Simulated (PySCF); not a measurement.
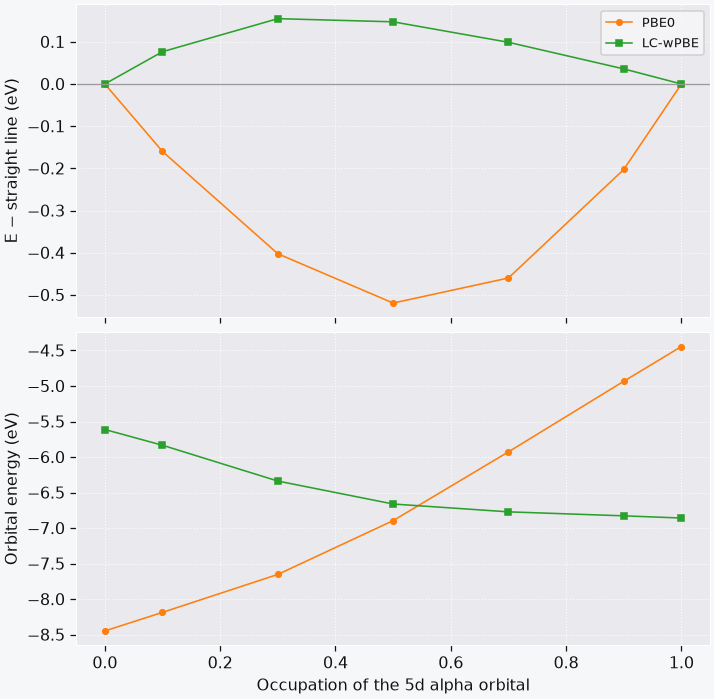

One 5d alpha orbital of neutral hafnium ([Xe] 4f¹⁴ 5d² 6s²) is emptied in steps. The plot gives the energy less the straight line between the integer ends; the lower panel gives the orbital energy. PySCF, def2-SVP with a 60-electron core potential, unrestricted single determinants, no spin-orbit coupling.

Question: What do the curves say about each method?

Answer: PBE0: convex (delocalisation error), largest departure −0.52 eV, removal energy 6.716 eV, orbital energy from −4.44 eV when full to −8.45 eV when empty; LC-wPBE: concave (localisation error), largest departure 0.15 eV, removal energy 6.485 eV, orbital energy from −6.86 eV when full to −5.61 eV when empty. The measured removal energy is 6.825 eV. The exact energy is a straight line between whole electron numbers.

Timing: of two timed runs behind this, the shorter took 3.5 s of wall time and the longer 6.7 s, on one thread of Arm Neoverse V1. The hosts were shared with other jobs.
